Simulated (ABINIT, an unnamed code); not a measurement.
# BN (P6_3/mmc): elastic constants by linear response, part 3 of 4

How stiff is BN (P6_3/mmc), and how do its ions respond?

ABINIT 10.8.3; DFT LDA, scalar-relativistic, plane waves, PseudoDojo norm-conserving pseudopotentials.

So far, lowest optical zone-centre mode (cm⁻¹): step 7 (modes with the sum rule) 50.2. The relaxed cell has a = 2.489, c = 6.488 Å (conventional setting).

The database entry behind the starting cell differs from later determinations by our own check (about 0.3 % short, minor phase), so it need not match the best structure at ambient conditions.

## 8. Sum rules set otherwise (asr 0)

Without the rule the raw error of the acoustic modes shows.

anaddb.abi

```
ddb_filepath "gamma_DDB"
output_file "anaddb.abo"
outdata_prefix "anaddb"
asr 0
chneut 0
enunit 2
eivec 1
nph1l 1
qph1l 0.0 0.0 0.0 1.0
dieflag 3
nph2l 3
qph2l 
    1.0 0.0 0.0 0.0
    0.0 0.0 1.0 0.0
    1.0 1.0 1.0 0.0
elaflag 3
instrflag 1
```

mrgddb.in

```
gamma_DDB
merged
2
dfpt_gammao_DS2_DDB
gso_DDB
```

Command:

```sh
$ mrgddb < mrgddb.in > mrgddb.log
$ OMP_NUM_THREADS=1 anaddb anaddb.abi > anaddb.log
```

anaddb.abo, the main output file:

```text
[banners, grids, parts of the stress and lines that vanish by symmetry left out]
-outvars_anaddb: echo values of input variables ----------------------

 Flags :
[...]
Dielectric Tensor and Effective Charges
[...]
Effective charge tensors after
[...]
Phonon wavevector (reduced coordinates) :  0.00000  0.00000  0.00000
 Phonon energies in Hartree :
[...]
Phonon energies in meV     :
- -1.145376E-02  9.215933E-02  9.215938E-02  6.231429E+00  6.231429E+00
-  1.403582E+01  9.379737E+01  1.013375E+02  1.718185E+02  1.718185E+02
-  1.718232E+02  1.718232E+02
 Phonon frequencies in cm-1    :
- -9.238080E-02  7.433152E-01  7.433155E-01  5.025986E+01  5.025986E+01
-  1.132065E+02  7.565268E+02  8.173423E+02  1.385809E+03  1.385809E+03
-  1.385848E+03  1.385848E+03
 Phonon frequencies in Thz     :
- -2.769507E-03  2.228403E-02  2.228404E-02  1.506753E+00  1.506753E+00
-  3.393846E+00  2.268010E+01  2.450331E+01  4.154552E+01  4.154552E+01
-  4.154666E+01  4.154666E+01
 Phonon energies in Kelvin  :
- -1.329154E-01  1.069465E+00  1.069465E+00  7.231273E+01  7.231273E+01
-  1.628789E+02  1.088473E+03  1.175973E+03  1.993870E+03  1.993870E+03
-  1.993925E+03  1.993925E+03
[...]
-  1  2.80350863E-06  3.32448073E-03  0.00000000E+00
-     0.00000000E+00  0.00000000E+00  0.00000000E+00
-  2  2.80350863E-06  3.32448073E-03  0.00000000E+00
-     0.00000000E+00  0.00000000E+00  0.00000000E+00
-  3  2.80350706E-06  3.32447886E-03  0.00000000E+00
-     0.00000000E+00  0.00000000E+00  0.00000000E+00
-  4  2.80350706E-06  3.32447886E-03  0.00000000E+00
-     0.00000000E+00  0.00000000E+00  0.00000000E+00
[...]
-  1  3.32448073E-03 -2.80350863E-06  0.00000000E+00
-     0.00000000E+00  0.00000000E+00  0.00000000E+00
-  2  3.32448073E-03 -2.80350863E-06  0.00000000E+00
-     0.00000000E+00  0.00000000E+00  0.00000000E+00
-  3  3.32447886E-03 -2.80350706E-06  0.00000000E+00
-     0.00000000E+00  0.00000000E+00  0.00000000E+00
-  4  3.32447886E-03 -2.80350706E-06  0.00000000E+00
-     0.00000000E+00  0.00000000E+00  0.00000000E+00
[...]
-  1  9.07133765E-07  3.32694803E-03  0.00000000E+00
-     0.00000000E+00  0.00000000E+00  0.00000000E+00
-  2 -9.07133766E-07 -3.32694803E-03  0.00000000E+00
-     0.00000000E+00  0.00000000E+00  0.00000000E+00
-  3 -9.05941432E-07 -3.32257511E-03  0.00000000E+00
-     0.00000000E+00  0.00000000E+00  0.00000000E+00
-  4  9.05941432E-07  3.32257511E-03  0.00000000E+00
-     0.00000000E+00  0.00000000E+00  0.00000000E+00
[...]
-  1  3.32694803E-03 -9.07133766E-07  0.00000000E+00
-     0.00000000E+00  0.00000000E+00  0.00000000E+00
-  2 -3.32694803E-03  9.07133765E-07  0.00000000E+00
-     0.00000000E+00  0.00000000E+00  0.00000000E+00
[...]
-     2         -0.000000    -0.000144     0.000000     0.000144
-     3         -0.000144     0.000000     0.000000     0.000144
-     4          0.000000    -0.000000    -0.000000     0.000000
-     5          0.000000    -0.000000    -0.000000     0.000000
[...]
-     9          0.000000     0.000000     0.000000     0.000000
-    10         -0.000000    -0.000000     0.000000     0.000000
[...]
-   2     Real    0.0000E+00  9.2075E-13  0.0000E+00  0.0000E+00  0.0000E+00  0.0000E+00  9.2075E-13
[...]
-   3     Real    9.2075E-13  0.0000E+00  0.0000E+00  0.0000E+00  0.0000E+00  0.0000E+00  9.2075E-13
[...]
-   4     Real    0.0000E+00  0.0000E+00  0.0000E+00  0.0000E+00  0.0000E+00  0.0000E+00  0.0000E+00
[...]
-   5     Real    0.0000E+00  0.0000E+00  0.0000E+00  0.0000E+00  0.0000E+00  0.0000E+00  0.0000E+00
[...]
-   9     Real    0.0000E+00  0.0000E+00  0.0000E+00  0.0000E+00  0.0000E+00  0.0000E+00  0.0000E+00
[...]
-  10     Real    0.0000E+00  0.0000E+00  0.0000E+00  0.0000E+00  0.0000E+00  0.0000E+00  0.0000E+00
[...]
-  11     Real    0.0000E+00  1.3082E-03  0.0000E+00  6.5792E-10  0.0000E+00  0.0000E+00  1.3082E-03
[...]
-  12     Real    1.3082E-03  0.0000E+00  0.0000E+00 -6.5792E-10  0.0000E+00  0.0000E+00  1.3082E-03
[...]
Phonon at Gamma, with non-analyticity in the
[...]
Phonon energies in Hartree :
[...]
Phonon energies in meV     :
[...]
-  1.718232E+02  2.005532E+02
 Phonon frequencies in cm-1    :
[...]
-  1.385848E+03  1.617571E+03
 Phonon frequencies in Thz     :
[...]
-  4.154666E+01  4.849355E+01
 Phonon energies in Kelvin  :
[...]
-  1.993925E+03  2.327323E+03
[...]
Phonon at Gamma, with non-analyticity in the
[...]
Phonon energies in Hartree :
[...]
Phonon energies in meV     :
[...]
-  1.718232E+02  1.718232E+02
 Phonon frequencies in cm-1    :
[...]
-  1.385848E+03  1.385848E+03
 Phonon frequencies in Thz     :
[...]
-  4.154666E+01  4.154666E+01
 Phonon energies in Kelvin  :
[...]
-  1.993925E+03  1.993925E+03
[...]
-  1  3.32694815E-03 -2.66860766E-07  0.00000000E+00
-     0.00000000E+00  0.00000000E+00  0.00000000E+00
-  2 -3.32694815E-03  2.66860766E-07  0.00000000E+00
-     0.00000000E+00  0.00000000E+00  0.00000000E+00
-  3 -3.32257522E-03  2.66510005E-07  0.00000000E+00
-     0.00000000E+00  0.00000000E+00  0.00000000E+00
-  4  3.32257522E-03 -2.66510005E-07  0.00000000E+00
-     0.00000000E+00  0.00000000E+00  0.00000000E+00
[...]
-  1  0.00000000E+00  3.78190332E-03  0.00000000E+00
-     0.00000000E+00  0.00000000E+00  0.00000000E+00
-  2  0.00000000E+00 -3.78190332E-03  0.00000000E+00
-     0.00000000E+00  0.00000000E+00  0.00000000E+00
[...]
Phonon at Gamma, with non-analyticity in the
[...]
Phonon energies in Hartree :
[...]
Phonon energies in meV     :
- -1.143589E-02  9.215936E-02  9.218322E-02  6.231429E+00  6.231429E+00
-  1.403582E+01  9.522541E+01  1.013375E+02  1.718185E+02  1.718185E+02
-  1.718232E+02  1.946888E+02
 Phonon frequencies in cm-1    :
- -9.223670E-02  7.433153E-01  7.435078E-01  5.025986E+01  5.025986E+01
-  1.132065E+02  7.680447E+02  8.173423E+02  1.385809E+03  1.385809E+03
-  1.385848E+03  1.570271E+03
 Phonon frequencies in Thz     :
- -2.765187E-03  2.228403E-02  2.228980E-02  1.506753E+00  1.506753E+00
-  3.393846E+00  2.302540E+01  2.450331E+01  4.154552E+01  4.154552E+01
-  4.154666E+01  4.707553E+01
 Phonon energies in Kelvin  :
- -1.327080E-01  1.069465E+00  1.069742E+00  7.231273E+01  7.231273E+01
-  1.628789E+02  1.105045E+03  1.175973E+03  1.993870E+03  1.993870E+03
-  1.993925E+03  2.259269E+03
[...]
-  3 -2.06525354E-03  2.06525354E-03  0.00000000E+00
-     0.00000000E+00  0.00000000E+00  0.00000000E+00
-  4 -2.06525354E-03  2.06525354E-03  0.00000000E+00
-     0.00000000E+00  0.00000000E+00  0.00000000E+00
[...]
Direction                     Dielectric constant
[...]
Elastic Tensor (clamped ion) (unit:10^2GP):
[...]
Elastic Tensor (relaxed ion) (unit:10^2GP):
[...]
0.0000000  -0.0000000   0.0000000  -0.0000000  18.1466583  -0.0000016
   0.0000000  -0.0000000   0.0000000   0.0000000  -0.0000016   0.2843789
-
```

Numbers from this step:

```
lowest optical zone-centre mode : 50.26 cm⁻¹
```

Zone-centre frequencies as printed; negative means imaginary. Modes:

| mode | frequency (cm⁻¹) |
| --- | --- |
| 1 | -0.09 |
| 2 | 0.74 |
| 3 | 0.74 |
| 4 | 50.26 |
| 5 | 50.26 |
| 6 | 113.2 |
| 7 | 756.5 |
| 8 | 817.3 |
| 9 | 1386 |
| 10 | 1386 |
| 11 | 1386 |
| 12 | 1386 |

## 9. A second program

The same cell, potentials and cutoff go through another code, on another k mesh. Its k mesh is centred on Γ.

This step: DFT LDA, scalar-relativistic, plane waves, PseudoDojo norm-conserving pseudopotentials (unnamed code).

input.yaml

```yaml
crystal:
  lattice:
    - [2.4891452804, 0.0, 0.0]
    - [-1.2445726402, 2.1556630465, 0.0]
    - [0.0, 0.0, 6.4880434129]
  atoms:
    - { symbol: B, position: [0.3333333333, 0.6666666667, 0.25] }
    - { symbol: B, position: [0.6666666667, 0.3333333333, 0.75] }
    - { symbol: "N", position: [0.3333333333, 0.6666666667, 0.75] }
    - { symbol: "N", position: [0.6666666667, 0.3333333333, 0.25] }
kpoints:
  mp_grid: { grid: [9, 9, 4] }
hamiltonian:
  xc: lda
  pseudopotentials: { kind: nc, accuracy: standard }
scf:
  occupations: { method: fixed }
output:
  eigenvalues: true
basis:
  ecutwfc: 1197.301
phonons:
  method: dfpt
  dielectric: true
  rigid_motions: translations
```

Command:

```sh
$ dft run input.yaml --threads 4 --pin off --max-ram 16384MiB --backend cpu --events-out ev --progress --plain --runs-dir out
```

Output:

```text
Engine: dft, x86_64-unknown-linux-gnu
Pseudopotentials: kind: nc
Pseudopotential: B, nc, valence charge 3, recommended cutoff 1034.032677 eV (normal), B.nc.paw (PseudoDojo's, or run here from an input of PseudoDojo's; its table is named by hamiltonian.pseudopotentials.accuracy)
Pseudopotential: N, nc, valence charge 5, recommended cutoff 1142.878222 eV (normal), N.nc.paw (PseudoDojo's, or run here from an input of PseudoDojo's; its table is named by hamiltonian.pseudopotentials.accuracy)
Functional definition: SPW92
  exchange = slater_x
  correlation = pw_c
Crystal: 4 atoms, lattice volume = 34.813 Å³
Basis set: ecut = 1197.301 eV, 3235 PW (Γ), exchange–correlation on 60×60×160 points (8 copies of the dense FFT grid, shifted against one another)
Bands: 12, of which v1, the nominal top of the filled ones, is band 8 counted from 1 (7 counted from 0)
Symmetry: 24 space group operations
k-points: 95 of 324 (irreducible under 2 space group operations, time reversal used)
Non-local potential: B, projectors of the file, l = 0: 2, l = 1: 2
Non-local potential: N, projectors of the file, l = 0: 2, l = 1: 2
Initial density: superposition of atomic densities (chi_scale 0.1, normalization cell, long waves kept (reshape's long-wave potential 0.01 eV rms))
Initial wavefunctions: pseudopotential atomic-orbital guess
Functional: x = slater, c = lda
SCF iter   1: F=—  HF=-733.523747 eV  |F-HF|=—  |Δ(HF+E_count)|=         —  Δρ=1.58e-1  dr2=8.24e0  ethr=3.10e-3  ⟨swp⟩=5.6  Hψ=6770  notcnv=0  defer=190
preconditioner: auto → none  [insulator: Δε(μ)=5.880 eV  Ē_g=17.214 eV  n_scr=4 (ndim 8)  ℏωp=25.2 eV  f_vac=0.000  ε∞_Penn≈3.1]
SCF iter   2: F=—  HF=-730.743596 eV  |F-HF|=—  |Δ(HF+E_count)|=    2.78e0  Δρ=6.92e-2  dr2=9.18e-1  ethr=3.10e-3  ⟨swp⟩=4.2  Hψ=3652  notcnv=0  defer=179
SCF iter   3: F=—  HF=-730.458999 eV  |F-HF|=—  |Δ(HF+E_count)|=   2.85e-1  Δρ=2.20e-2  dr2=9.83e-2  ethr=3.10e-3  ⟨swp⟩=3.3  Hψ=2658  notcnv=0  defer=187
SCF iter   4: F=—  HF=-730.430556 eV  |F-HF|=—  |Δ(HF+E_count)|=   2.84e-2  Δρ=8.02e-3  dr2=1.23e-2  ethr=6.14e-4  ⟨swp⟩=2.3  Hψ=1710  notcnv=0  defer=190
SCF iter   5: F=—  HF=-730.427297 eV  |F-HF|=—  |Δ(HF+E_count)|=   3.26e-3  Δρ=1.07e-3  dr2=2.19e-4  ethr=7.70e-5  ⟨swp⟩=3.4  Hψ=2147  notcnv=0  defer=190
SCF iter   6: F=—  HF=-730.427249 eV  |F-HF|=—  |Δ(HF+E_count)|=   4.83e-5  Δρ=1.21e-4  dr2=2.93e-6  ethr=1.37e-6  ⟨swp⟩=2.3  Hψ=1902  notcnv=0  defer=190
SCF iter   7: F=—  HF=-730.427249 eV  |F-HF|=—  |Δ(HF+E_count)|=   2.10e-7  Δρ=7.12e-6  dr2=6.54e-9  ethr=1.83e-8  ⟨swp⟩=2.3  Hψ=1866  notcnv=0  defer=180
SCF iter   8: F=—  HF=-730.427148 eV  |F-HF|=—  |Δ(HF+E_count)|=   1.01e-4  Δρ=8.64e-7  dr2=1.23e-10  ethr=4.09e-11  ⟨swp⟩=2.3  Hψ=1935  notcnv=0  defer=145
SCF iter   9: F=-730.427148 eV  HF=-730.427148 eV  |F-HF|=3.41e-13  |Δ(HF+E_count)|=  2.55e-11  Δρ=7.59e-8  dr2=7.24e-13  ethr=1.00e-12  ⟨swp⟩=11.4  Hψ=9044  notcnv=0
SCF 1 converged in 9 iterations: F = -730.427148 eV  dr2 = 7.24e-13
NSCF: frozen V_eff on 4 k-points
DFPT response loops at Γ: preconditioner auto → Resta (q_TF=auto, 2.397 Å⁻¹)  ε∞=3.8 (no band partly filled); β = 1.00, the filter's whole step (`scf.mixing.beta` (0.50) is not read by the response loops at its default; to damp them type it under 1.00, their step now; it binds the ground state too); Broyden in place of MSR1
── the response to a field inside a basis, on 10×10×4 k-points: an SCF that follows is theirs, and a resumed run solves both again ──
Bands: 9, of which v1, the nominal top of the filled ones, is band 8 counted from 1 (7 counted from 0)
k-points: 60 of 400 (irreducible under 8 space group operations)
Initial density: handed on by an earlier stage of this run
Initial wavefunctions: pseudopotential atomic-orbital guess (no wavefunctions were taken with the density)
Eigensolver: Dense (60 Hₖ)
SCF iter   1: F=—  HF=-730.424913 eV  |F-HF|=—  |Δ(HF+E_count)|=         —  Δρ=6.63e-5  dr2=1.81e-7  ethr=1.00e-1
preconditioner: auto → none  [insulator: Δε(μ)=4.222 eV  Ē_g=13.136 eV  n_scr=4 (ndim 8)  ℏωp=25.2 eV  f_vac=0.008  ε∞_Penn≈4.7]
SCF iter   2: F=-730.424913 eV  HF=-730.424913 eV  |F-HF|=7.28e-8  |Δ(HF+E_count)|=   2.13e-7  Δρ=3.32e-5  dr2=4.24e-8  ethr=1.13e-9
SCF 1 converged in 2 iterations: F = -730.424913 eV  dr2 = 4.24e-8
DFPT response loops at Γ: mixed as the last ones told, above
SCF converged after 9 iterations
Free energy (F): -730.427148 eV
Harris-Foulkes:  -730.427148 eV  (|F-HF|=3.41e-13)
Internal energy: -730.427148 eV  (E = F + TS)
E sigma→0 (E₀):  -730.427148 eV
Fermi energy:    4.798959 eV
--- Per-component energies (eV) ---
  E_band       = -36.861172
  E_kinetic    = 513.844785
  E_local      = -645.584570  (includes V_loc(G=0)·N_el)
  E_nonlocal   = -64.091504
  E_hartree    = 213.186764
  E_xc         = -234.930291
  E_vxc        = -267.403402  (∫ρ·V_xc dr)
  E_ewald      = -512.852331
  E_smearing   = -0.000000  (= −TS)
  E_closure    = 0.000000  (closes the sum)
  Σ components = -730.427148   (vs F -730.427148, Δ=0.00e0)
--- Band table (eV; the first three rows and the last of 95) ---
  k-point 0: bands = [... 4 lower, 3.4760, 3.4760, 3.5218, 3.5218, 9.9449, 15.1642, 16.4765, 16.4765]
  k-point 1: bands = [... 4 lower, 3.4827, 3.4827, 3.5150, 3.5150, 10.7117, 14.3292, 16.4980, 16.4980]
  k-point 2: bands = [... 4 lower, 3.4988, 3.4988, 3.4988, 3.4988, 12.4931, 12.4931, 16.5507, 16.5507]
  k-point 94: bands = [... 4 lower, -0.4637, -0.4637, 2.9000, 2.9000, 11.2202, 11.2202, 16.4576, 16.4576]
--- Phonons (Γ-DFPT): 4 representative perturbations + reference, on 95 of 324 k-points (Σ response iterations 14) ---
  k mesh reduced under 2 symmetry operations, with k and −k counted as one. Each operation leaves every solved perturbation unchanged. A smaller set is not considered because the run solves the response to a homogeneous field
  ASR residual: 3.959e-5 → 0.000e0 eV/Å²; symmetrization residual: 2.861e-6 eV/Å²
  ASR residual per site (eV/Å²): 7.88e-6 7.88e-6 3.96e-5 3.96e-5
  Γ frequencies (cm⁻¹): 0.00 0.00 0.00 50.25 50.25 113.21 756.55 817.36 1385.84 1385.84 1385.88 1385.88
  ε∞ (high-frequency dielectric tensor):
        4.844616     0.000000     0.000000
        0.000000     4.844616     0.000000
        0.000000     0.000000     2.842751
  ε⁰ (static dielectric tensor: ions relaxed, cell fixed):
        6.599843     0.000000     0.000000
        0.000000     6.599843     0.000000
        0.000000     0.000000     3.382617
  ε⁰ − ε∞ (ionic part):
        1.755227     0.000000     0.000000
        0.000000     1.755227     0.000000
        0.000000     0.000000     0.539866
  softest optical mode at Γ: 50.25 cm⁻¹; the repairs (sum rule, projections) moved no ω² at Γ by more than (1.28 cm⁻¹)²
  Born effective charges Z* (e; rows j = field, columns β = displacement):
    site 0:
         2.69742   -0.00000    0.00000
        -0.00000    2.69742    0.00000
         0.00000    0.00000    0.81665
    site 1:
         2.69742   -0.00000    0.00000
        -0.00000    2.69742    0.00000
         0.00000    0.00000    0.81665
    site 2:
        -2.69742    0.00000    0.00000
         0.00000   -2.69742    0.00000
         0.00000    0.00000   -0.81665
    site 3:
        -2.69742   -0.00000    0.00000
         0.00000   -2.69742    0.00000
         0.00000    0.00000   -0.81665
  Z* charge neutrality: 8.704e-4 e pre-enforcement
  solved inside a basis spanned on kpoints, on 10×10×4 k-points, its susceptibility summed on 18×18×6: ε∞ is read to err by 1.3e-2, Z* by 9.2e-3 e (field_mesh: kpoints solves on kpoints); Z* is corrected for what the basis lacks
  optical modes at Γ without the LO–TO term, one row a degenerate level:
      ω (cm⁻¹)  modes    IR ((D/Å)²/amu)
         50.25      2             0.0000
        113.21      1             0.0000
        756.55      1             5.0436
        817.36      1             0.0000
       1385.84      2             0.0000
       1385.88      2           110.0517
  optical modes at Γ + LO–TO along q̂ = [1.0000, 0.0000, 0.0000]:
      ω (cm⁻¹)  modes    IR ((D/Å)²/amu)
         50.25      2             0.0000
        113.21      1             0.0000
        756.55      1             5.0436
        817.36      1             0.0000
       1385.84      2             0.0000
       1385.88      1            55.0258
       1617.56      1            55.0258
  optical modes at Γ + LO–TO along q̂ = [0.0000, 1.0000, 0.0000]:
      ω (cm⁻¹)  modes    IR ((D/Å)²/amu)
         50.25      2             0.0000
        113.21      1             0.0000
        756.55      1             5.0436
        817.36      1             0.0000
       1385.84      2             0.0000
       1385.88      1            55.0258
       1617.56      1            55.0258
  optical modes at Γ + LO–TO along q̂ = [0.0000, 0.0000, 1.0000]:
      ω (cm⁻¹)  modes    IR ((D/Å)²/amu)
         50.25      2             0.0000
        113.21      1             0.0000
        817.36      1             0.0000
        825.26      1             5.0436
       1385.84      2             0.0000
       1385.88      2           110.0517
```

It took 24 s on 4 threads; peak memory 0.94 GiB.

This step gave:

* sum-rule residual before enforcement: 3.96e-5 eV/Å²
* miss of the charge sum rule: 8.70e-4 e
* estimated error of the dielectric tensor: 0.01254
* estimated error of the Born charges: 0.009178 e
* lowest optical zone-centre mode: 50.25 cm⁻¹
* mean high-frequency dielectric constant: 4.177
* largest Born charge in size (third of the trace): 2.071 e
* mean static dielectric constant: 5.527

Transverse modes. Infrared lines, with heights relative to the strongest:

| position (cm⁻¹) | lines merged | IR intensity ((D/Å)²/amu), degenerate modes summed, relative |
| --- | --- | --- |
| 50 | 1 | 0.0 |
| 113 | 1 | 0.0 |
| 756 | 1 | 4.6 |
| 817 | 1 | 0.0 |
| 1386 | 2 | 100 |

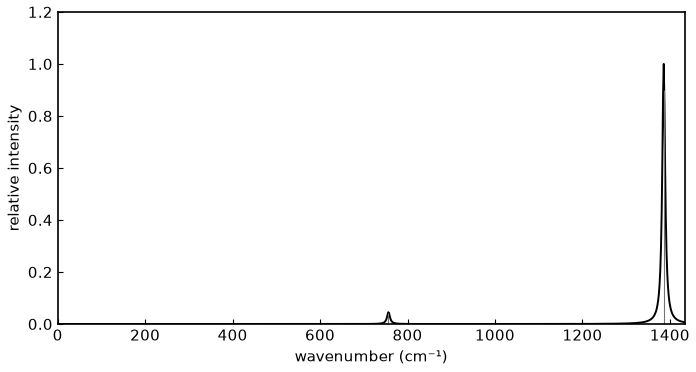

The infrared spectrum, broadened with Lorentzians of width 8 cm⁻¹; bars mark the lines.

## 10. The two compared: ABINIT PseudoDojo and the unnamed code, PseudoDojo

Numbers from this step:

* root-mean-square difference: 0.02 cm⁻¹
* largest difference: 0.03 cm⁻¹

Frequencies side by side, by row:

| q (reciprocal lattice) | mode | ABINIT PseudoDojo (cm⁻¹) | unnamed code, PseudoDojo (cm⁻¹) |
| --- | --- | --- | --- |
| 0 0 0 | 1 | 0 | 0 |
| 0 0 0 | 2 | 0 | 0 |
| 0 0 0 | 3 | 0 | 0 |
| 0 0 0 | 4 | 50.25 | 50.25 |
| 0 0 0 | 5 | 50.25 | 50.25 |
| 0 0 0 | 6 | 113.2 | 113.2 |
| 0 0 0 | 7 | 756.5 | 756.5 |
| 0 0 0 | 8 | 817.3 | 817.4 |
| 0 0 0 | 9 | 1386 | 1386 |
| 0 0 0 | 10 | 1386 | 1386 |
| 0 0 0 | 11 | 1386 | 1386 |
| 0 0 0 | 12 | 1386 | 1386 |

The two runs side by side. Further quantities:

| quantity | ABINIT PseudoDojo | unnamed code, PseudoDojo |
| --- | --- | --- |
| mean ε∞ | 4.176 | 4.177 |
| largest Born charge in size (e; the first before, the second after the charge sum rule) | 2.07 | 2.071 |

At the zone centre the largest difference (acoustic modes at Γ apart) is 0.002 % of the highest mode.

(Part 3 of 4 ends here.)

[Host names and launcher messages were left out of these logs when they were recorded.]

[Logs are printed without paths, hosts, clocks, repeated set-up lines and the standing remarks that a program may print on its own settings, such as how far it seeks lower states.]

[Hosts, paths, dates, database ids (printed as entryN), source tags and the programs' standing remarks are cut or masked in the printed files.]
